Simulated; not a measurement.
# Single-point calculation of WTe$_{2}$

WTe$_{2}$ (6 atoms in the cell), computed with DFT PBEsol, scalar-relativistic, plane waves, PAW, PAW set soft_1, no spin polarisation.

The structure derives from a Materials Project entry. Figures and captions count atoms from 1; the log counts them from 0 in places.

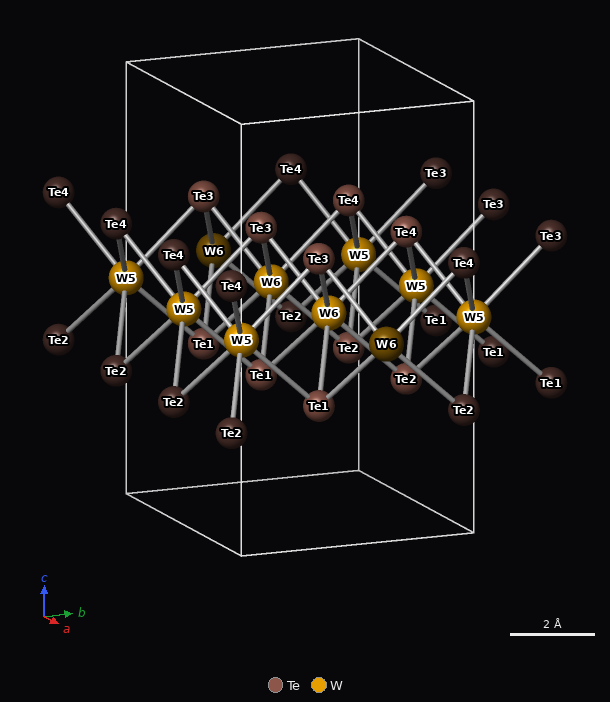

The structure as given in the input (ball-and-stick view of the 2 × 1 repeat of the cell, with the vacuum cut short, seen slightly off an axis; neighbours outside the cell are drawn fainter; atoms are numbered from 1 in the order of the input). An atom can appear more than once, as a periodic image. Near neighbours in the periodic cell (some may lie outside the picture): Te has 3 W at 2.71 Å; W has 6 Te at 2.71 Å.

### The input
```yaml
crystal:
  lattice:
    - [3.4953666491, 0.0, 0.0]
    - [0.0, 6.0541526273, 0.0]
    - [0.0, 0.0, 17.3873236724]
  atoms:
    - { symbol: Te, position: [0.0, 0.3333333333, 0.8958570232] }
    - { symbol: Te, position: [0.5, 0.8333333333, 0.8958570232] }
    - { symbol: Te, position: [0.0, 0.3333333333, 0.1041429768] }
    - { symbol: Te, position: [0.5, 0.8333333333, 0.1041429768] }
    - { symbol: W, position: [0.0, 0.0, 0.0] }
    - { symbol: W, position: [0.5, 0.5, 0.0] }
basis:
  ecutwfc: 420
kpoints:
  mp_grid: { grid: [8, 6, 2] }
hamiltonian:
  xc: pbesol
  pseudopotentials: { kind: paw, paw: { folder: soft_1 } }
scf:
  occupations: { method: gaussian, width: 0.05 }
output:
  forces: true
  stress: true
  eigenvalues: true
  write_density: true
  write_potential: true
  elf: true
  volumetric_format: npy
```

Run on 2 threads of Intel Xeon @ 2.50GHz (Skylake/Cascade Lake), 189 GiB of memory available, shared host.

Run as:
```bash
dft run input.yaml --threads 2 --pin off --max-ram 4096MiB --backend cpu --events-out ev --progress --plain --runs-dir out
```

### The program's output
```
Warning: [file] the record states the generating functional pbe (its physics header spells it `PBE`), which answers neither for hamiltonian.xc's functional nor for the pbesol family's — results may be inconsistent (PPs are generated against a specific XC)
Warning: [file] the record states the generating functional pbe (its physics header spells it `PBE`), which answers neither for hamiltonian.xc's functional nor for the pbesol family's — results may be inconsistent (PPs are generated against a specific XC)
Engine: dft, x86_64-unknown-linux-gnu
Pseudopotentials: kind: paw
Pseudopotential: Te, paw, valence charge 16, recommended cutoff 420 eV (normal), [file]
Pseudopotential: W, paw, valence charge 14, recommended cutoff 420 eV (normal), [file]
Functional definition: PBEsol
  exchange = pbesol_x
  correlation = pbesol_c
Crystal: 6 atoms, lattice volume = 367.942 Å³
Basis set: ecut = 420 eV, 7185 PW (Γ), exchange–correlation on 48×90×240 points (8 copies of the dense FFT grid, shifted against one another)
Bands: 56, of which v1, the nominal top of the filled ones, is band 46 counted from 1 (45 counted from 0)
Symmetry: 8 space group operations
Space group: P-6m2 (ITA 187), of the structure as read, at distance tolerance 7.2e-5 Å
k-points: 40 of 96 (time reversal used)
Non-local potential: Te, projectors of the file, l = 0: 2, l = 1: 2, l = 2: 2, l = 3: 1
Non-local potential: W, projectors of the file, l = 0: 3, l = 1: 2, l = 2: 2, l = 3: 1
PAW form: soft (Blöchl's): semilocal exchange-correlation on the pseudo side does not see the compensation charge
PAW frozen core: Te, regenerated for the run's functional, and the local potential with it (the file was generated under x = pbe(κ = 0.804, μ = 0.2195149727645171), c = pbe(β = 0.06672455060314922))
PAW frozen core: W, regenerated for the run's functional, and the local potential with it (the file was generated under x = pbe(κ = 0.804, μ = 0.2195149727645171), c = pbe(β = 0.06672455060314922))
PAW one-centre angular grid: Te, 590 points (default); XC on 64 Gauss nodes
PAW one-centre angular grid: W, 590 points (default); XC on 64 Gauss nodes
Initial density: superposition of atomic densities (neutral atoms: chi_scale 0, normalization atom)
Initial wavefunctions: pseudopotential atomic-orbital guess
Functional: x = pbesol(κ = 0.804, μ = 0.12345679012345678), c = pbesol(β = 0.046)
SCF iter   1: F=—  HF=-48122.939524 eV  |F-HF|=—  |Δ(HF+E_count)|=         —  Δρ=1.95e-2  dr2=5.54e0  ethr=3.10e-3  ⟨swp⟩=11.7  Hψ=10792  notcnv=0
preconditioner: auto → Resta (q_TF=auto, 2.166 Å⁻¹)  ε∞=3.2  [insulator: Δε(μ)=1.103 eV  Ē_g=7.779 eV  σ=0.050 eV  W_gap=1.00  n_scr=64 (ndim 8)  ℏωp=11.6 eV  f_vac=0.569  D(μ)=0.00/eV (n_scr^D=0)  ε∞_Penn≈3.2  vacuum switching on, ρ_ref=4.4e-3 e/Å³]
SCF iter   2: F=—  HF=-48122.225915 eV  |F-HF|=—  |Δ(HF+E_count)|=   7.14e-1  Δρ=1.55e-2  dr2=1.61e0  ethr=3.10e-3  ⟨swp⟩=3.0  Hψ=3558  notcnv=0  defer=149
SCF iter   3: F=—  HF=-48122.001537 eV  |F-HF|=—  |Δ(HF+E_count)|=   2.24e-1  Δρ=6.33e-3  dr2=3.36e-1  ethr=1.75e-3  ⟨swp⟩=3.0  Hψ=2998  notcnv=0  defer=149
SCF iter   4: F=—  HF=-48121.947910 eV  |F-HF|=—  |Δ(HF+E_count)|=   5.36e-2  Δρ=2.57e-3  dr2=4.35e-2  ethr=3.65e-4  ⟨swp⟩=2.1  Hψ=3399  notcnv=0  defer=147
SCF iter   5: F=—  HF=-48121.940896 eV  |F-HF|=—  |Δ(HF+E_count)|=   7.01e-3  Δρ=5.89e-4  dr2=3.04e-3  ethr=4.73e-5  ⟨swp⟩=2.0  Hψ=2831  notcnv=0  defer=147
SCF iter   6: F=—  HF=-48121.941033 eV  |F-HF|=—  |Δ(HF+E_count)|=   1.37e-4  Δρ=7.90e-5  dr2=8.47e-5  ethr=3.30e-6  ⟨swp⟩=2.0  Hψ=2746  notcnv=0  defer=147
SCF iter   7: F=—  HF=-48121.941064 eV  |F-HF|=—  |Δ(HF+E_count)|=   3.08e-5  Δρ=2.25e-5  dr2=7.07e-6  ethr=9.21e-8  ⟨swp⟩=2.0  Hψ=2854  notcnv=0  defer=147
SCF iter   8: F=—  HF=-48121.941064 eV  |F-HF|=—  |Δ(HF+E_count)|=   2.46e-7  Δρ=4.69e-6  dr2=2.21e-7  ethr=7.68e-9  ⟨swp⟩=2.0  Hψ=2702  notcnv=0  defer=147
SCF iter   9: F=-48121.941064 eV  HF=-48121.941064 eV  |F-HF|=1.74e-9  |Δ(HF+E_count)|=   3.55e-8  Δρ=1.03e-6  dr2=7.73e-9  ethr=1.09e-10  ⟨swp⟩=21.1  Hψ=18992  notcnv=0
SCF 1 converged in 9 iterations: F = -48121.941064 eV  dr2 = 7.73e-9
  greatest PAW one-centre occupation: 0.999 electrons in one spin orbital (limit 2), on the W atom at site 5 (counted from 0), in its partial waves of l = 0
WARN: The output density's exchange-correlation potential varies sharply where the density is thin. Do not read a vacuum level from v_tot or v_xc, or from such a field of the output density. On a cell that repeats whose density bears no net charge and no dipole along the vacuum's axis use v_es (v_loc + v_h of the components); under efield.dipole_correction with no amplitude use v_es + v_field, which holds any external_charges[].barrier, or the levels of the report's work_function block, which leave it out; under a non-zero efield.amplitude the vacuum is tilted and has no level; on a cell that repeats and bears such a dipole with no correction it is tilted too, and efield.dipole_correction with no amplitude gives each side of its ramp a level where efield: is served; in a cell that repeats whose density bears a net charge (total_charge, or a fill off its count) it is curved and has none; of a slab under crystal.periodic whose density bears no net charge use v_es, which has a level on each side, short of where the two are joined; of another it falls or rises all the way out and has none; of a slab beside external_charges read slab_vacuum_level instead, which it has where they leave it neutral. The grid or the basis barely resolves most such structure, and the values can differ between equally converged runs; as a rule a tighter scf.convergence.dr2_threshold does not remove it. Where the density itself ripples (under the LDA too) a higher basis.ecutwfc lessens it. The files hold the spikes' plane waves up to the density's cutoff. Files: v_tot_of_output_density and the like, and their columns of v_z.tsv (output.write_potential); v_xc_of_output_density and the like, and their columns of v_comp_z.tsv (output.write_potential_components). Measured: with its Gaussian average of σ = 0.25 Å subtracted twice, the exchange-correlation potential is over 0.1 eV at 928 of the grid points where the equally averaged density (valence and model cores) is under 1e-3 e/Å³, and 0.713 eV at the most among them, at an averaged density of 5.0e-8 e/Å³. The input density's (outcome.potential() and, of a run that writes arrays, v_tot and v_xc) is over 0.1 eV, so measured, at 7 points of its own thin density, 0.135 eV at the most. See output.write_potential in the manual, Limitations
SCF converged after 9 iterations
Free energy (F): -48121.941064 eV
Harris-Foulkes:  -48121.941064 eV  (|F-HF|=1.74e-9)
Internal energy: -48121.941064 eV  (E = F + TS)
E sigma→0 (E₀):  -48121.941064 eV
Fermi energy:    2.949062 eV
--- Per-component energies (eV) ---
  E_band       = -2162.889621
  E_kinetic    = 1539.617872
  E_local      = -55903.470773  (includes V_loc(G=0)·N_el)
  E_nonlocal   = 231.676546
  E_hartree    = 27380.399748
  E_xc         = -1018.512709
  E_vxc        = -870.896430  (∫ρ·V_xc dr)
  E_paw        = -35281.011055  (= ΣΔE_a)
  E_vpaw       = -1920.597555  (= ΣTr[D̂ρ^β])
  E_aug_tail   = 0.000630  (compensation charges beyond the density's cutoff)
  E_ewald      = 14927.415716
  E_core_change = 1.942960  (= ΣΔE_core)
  E_smearing   = -0.000000  (= −TS)
  E_closure    = 0.000000  (closes the sum)
  Σ components = -48121.941064   (vs F -48121.941064, Δ=0.00e0)
--- Forces (eV/Å), atoms counted from 1 ---
  atom   1  Te    -0.00000000    -0.00018319     0.00070915
  atom   2  Te    -0.00000000    -0.00018319     0.00070915
  atom   3  Te    -0.00000000    -0.00018319    -0.00070915
  atom   4  Te    -0.00000000    -0.00018319    -0.00070915
  atom   5  W      0.00000000     0.00036622     0.00000000
  atom   6  W      0.00000000     0.00036622     0.00000000
  max |Σ_I F_I| component: 3.32e-7 eV/Å
--- Stress (GPa, compression-positive) ---
       -0.000938      -0.000000       0.000000
       -0.000000       0.002716      -0.000000
        0.000000      -0.000000      -0.002388
  P = ⅓ Tr σ = -0.0002 GPa (-0.002 kbar)
--- Band table (eV; the first three rows and the last of 40) ---
  k-point 0: bands = ["-71.4550", "-71.4510", "-35.7570", "-35.7275", "-35.7065", "-35.6855", "-35.6535", "-35.6529", "-34.1947", "-34.1938", "-34.1938", "-34.1809", "-34.1809", "-34.1800", "-34.1709", "-34.1653", "-34.1355", "-34.1328", "-34.1307", "-34.1307", "-34.1220", "-34.1158", "-34.1158", "-34.1127", "-34.1063", "-34.1043", "-34.1007", "-34.0985", "-10.8958", "-9.6963", "-8.6055", "-8.2807", "-3.7720", "-3.4168", "-2.6198", "-1.3353", "-0.1256", "0.2374", "0.4611", "0.5475", "0.5476", "1.3189", "1.4967", "1.4970", "1.7132", "1.9265", "4.2222", "4.4916", "5.3381", "5.6021", "5.6021", "5.8407", "5.8925", "5.8926", "6.3321", "6.4424"]
  k-point 1: bands = ["-71.4550", "-71.4510", "-35.7570", "-35.7275", "-35.7065", "-35.6855", "-35.6535", "-35.6529", "-34.1947", "-34.1938", "-34.1938", "-34.1809", "-34.1809", "-34.1800", "-34.1709", "-34.1653", "-34.1355", "-34.1328", "-34.1307", "-34.1307", "-34.1219", "-34.1158", "-34.1157", "-34.1127", "-34.1063", "-34.1043", "-34.1007", "-34.0985", "-10.8958", "-9.6963", "-8.6055", "-8.2807", "-3.7720", "-3.4168", "-2.6198", "-1.3353", "-0.1256", "0.2374", "0.4611", "0.5475", "0.5476", "1.3189", "1.4967", "1.4970", "1.7133", "1.9264", "4.2222", "4.4916", "5.3381", "5.6021", "5.6021", "5.8407", "5.8926", "5.8926", "6.4424", "6.4502"]
  k-point 2: bands = ["-71.4547", "-71.4513", "-35.7500", "-35.7261", "-35.7079", "-35.6833", "-35.6599", "-35.6556", "-34.1937", "-34.1922", "-34.1922", "-34.1817", "-34.1805", "-34.1800", "-34.1724", "-34.1665", "-34.1345", "-34.1327", "-34.1309", "-34.1294", "-34.1220", "-34.1158", "-34.1150", "-34.1119", "-34.1068", "-34.1063", "-34.1020", "-34.0998", "-10.7889", "-9.6267", "-8.8512", "-8.4170", "-3.4178", "-3.2944", "-2.3520", "-1.4237", "-0.0434", "0.0966", "0.2733", "0.4933", "0.6368", "1.1774", "1.3441", "1.4938", "1.7118", "1.8468", "4.2369", "4.2467", "5.2207", "5.2547", "5.6735", "5.6752", "5.7215", "6.0210", "6.4259", "6.5577"]
  k-point 39: bands = ["-71.4510", "-71.4510", "-35.7574", "-35.7574", "-35.7275", "-35.7275", "-35.6851", "-35.6851", "-34.1947", "-34.1947", "-34.1800", "-34.1800", "-34.1709", "-34.1709", "-34.1653", "-34.1653", "-34.1355", "-34.1355", "-34.1328", "-34.1328", "-34.1063", "-34.1063", "-34.1043", "-34.1043", "-34.1007", "-34.1007", "-34.0985", "-34.0985", "-8.6055", "-8.6055", "-8.2807", "-8.2807", "-3.7720", "-3.7720", "-2.6198", "-2.6198", "-1.3351", "-1.3351", "-0.1255", "-0.1255", "0.4611", "0.4611", "1.3189", "1.3189", "1.9264", "1.9264", "4.2222", "4.2222", "4.4913", "4.4913", "5.3379", "5.3379", "5.8406", "5.8406", "6.4425", "6.4425"]
```

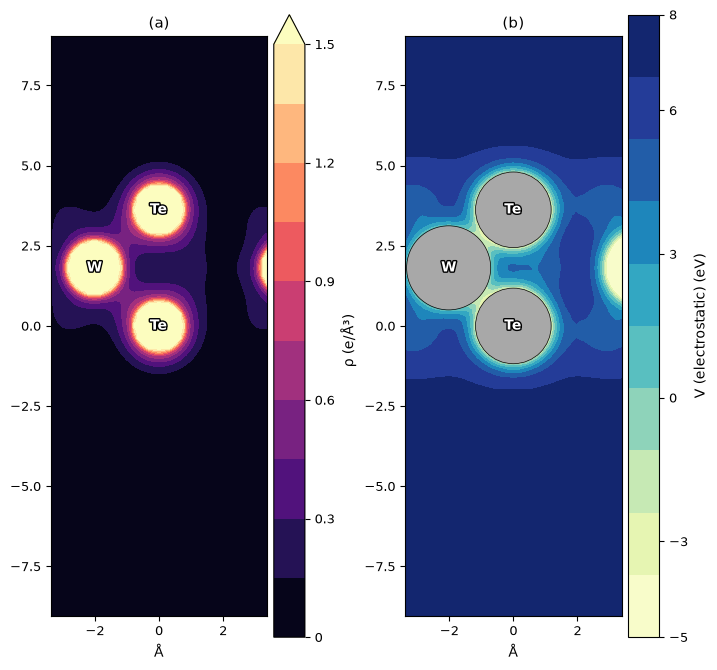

(a) valence pseudo-density; (b) electrostatic potential (local pseudopotential plus Hartree) felt by an electron on the (100) plane of the calculation cell. Grey discs, where drawn, cover atomic cores. Te–W (2.71 Å): ρ at the midpoint is about 0.48 e/Å³. The density dies away to nearly zero in the voids. Outside the cores the potential energy rises away from the atoms and is highest about 3.2 Å from the nearest atoms; outside the discs it spans about 11 eV, and its zero is arbitrary. The fields are those of the smooth PAW valence density.

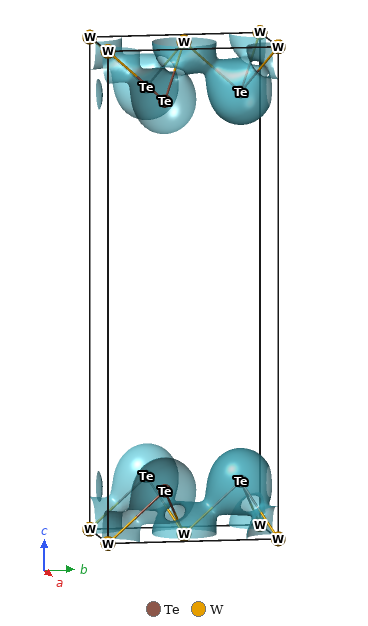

Isosurface of the valence pseudo-density at 0.4 e/Å³ (cyan), seen slightly off an axis. Sticks mark near contacts. The outline is the calculation cell. At this value the density is joined into sheets; it holds about 80 % of the electrons treated as valence (semicore included). On the grid the lowest density along these lines, outside the cores, is 0.48 e/Å³ (Te–W, 2.71 Å).

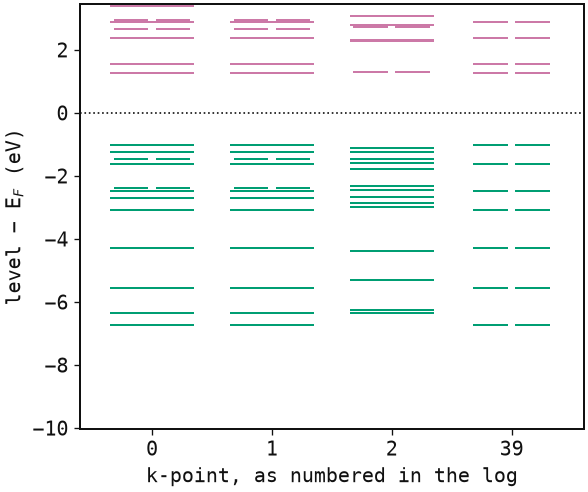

Kohn–Sham levels near the Fermi level (dotted) at the few k-points that the log prints; levels within 0.02 eV of each other stand side by side. Among these points the highest filled and lowest empty levels are 2.30 eV apart; the gap on the full mesh, 1.32 eV, has an edge at a point that isn't printed.

### Key numbers

```tsv
quantity	value
outcome	converged
space group (tolerance 0.01 Å)	P-6m2 (187)
electrons treated	92
free energy	−48121.9411 eV
Fermi energy	2.949 eV
gap on the k-point mesh	1.32 eV
pressure	0.00 GPa
largest force (length of the vector)	0.001 eV/Å
wall time	80 s (CPU time 2.5 min)
peak memory	0.92 GiB
```

### Remarks

The program warns: the PAW datasets were made with another functional; the exchange-correlation potential is rough where the density is thin. Spin–orbit coupling is left out, which matters for W.
